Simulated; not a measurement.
## SiO2 (P4_2/mnm): energy less the reference against strain, fitted and tested on a withheld row

System: SiO2 (P4_2/mnm), 4 O and 2 Si in the cell. From the study “SiO2 (P4_2/mnm): modes against biaxial strain in the (001) plane, that of a and b”.

Method: DFT LDA, scalar-relativistic, plane waves, PAW; PAW set soft_1. Settings shared by all rows: cutoff 420 eV. The PAW files were made for PBE; the program adapts parts of them to the functional of the run, but their partial waves stay those of PBE, an approximation that was not tested in this session. Only the zone centre was solved, so an instability at another wavevector cannot show here.

Stress is positive in compression; energies are extrapolated to zero smearing, and E0 is that at rest; the axis is the normal of the plane; the edges not held and the atoms are relaxed in each cell.

The table, with one value held back:

```
strain (%)  energy less the reference (meV/atom)
        -4                                 50.51
        -3                                 27.49
        -2                                 11.82
        -1                                  2.85
         0                                  0.00
         1                                  2.61
         2                                 10.08
         3                                     ?
         4                                 36.86
```

Q: What energy less the reference should the row at strain = 3 % hold? Fit a suitable law to the other rows.

**Law.** Counted from rest, the energy starts with the square of the strain, and a cubic term holds the first anharmonic part. In symbols, E = c2 x² + c3 x³, x in %, with energy less the reference in meV/atom.

**Fit.** Least squares on 7 rows gives c2 = 2.7312 and c3 = -0.10676.

```
strain (%)  computed     fit  computed − fit
        -4     50.51  50.532          -0.022
        -3     27.49  27.463           0.027
        -2     11.82  11.779           0.041
        -1      2.85   2.838           0.012
         1      2.61   2.624          -0.014
         2     10.08  10.071           0.009
         4     36.86  36.867          -0.007
```

The cubic term is negative, so stretching costs less than compression of the same size.

**Prediction.** At strain = 3 % the law predicts 21.698 meV/atom. The computed value is 21.72 meV/atom, 0.022 above the prediction. The row lies between fitted rows, so this is an interpolation. The miss is about equal to the rms residual of the fit, 0.022.

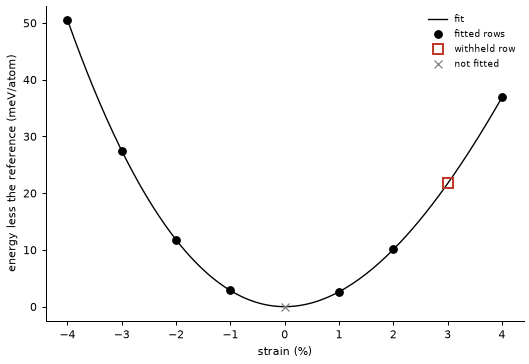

The rows, the fitted law and the withheld row.

Wall times in the study that this comes from, which may hold more runs than are used here (LDA, SiO2, 6 atoms, cutoff 420 eV), all on 8 threads of Arm Neoverse V2, shared host:

| run | k-mesh | runs | wall time |
| --- | --- | --- | --- |
| cell relaxation | 6×6×8 | 2 | 2.9 to 3.3 s each |
| cell relaxation | 8×8×8 | 9 | 2.9 to 5.3 s each |
| DFPT phonons | 8×8×8 | 9 | 29 to 33 s each |

[Logs are printed without paths, hosts, clocks, repeated set-up lines and the standing remarks that a program may print on its own settings, such as how far it seeks lower states.]

[Hosts, paths, dates, database ids (printed as entryN), source tags and the programs' standing remarks are cut or masked in the printed files.]
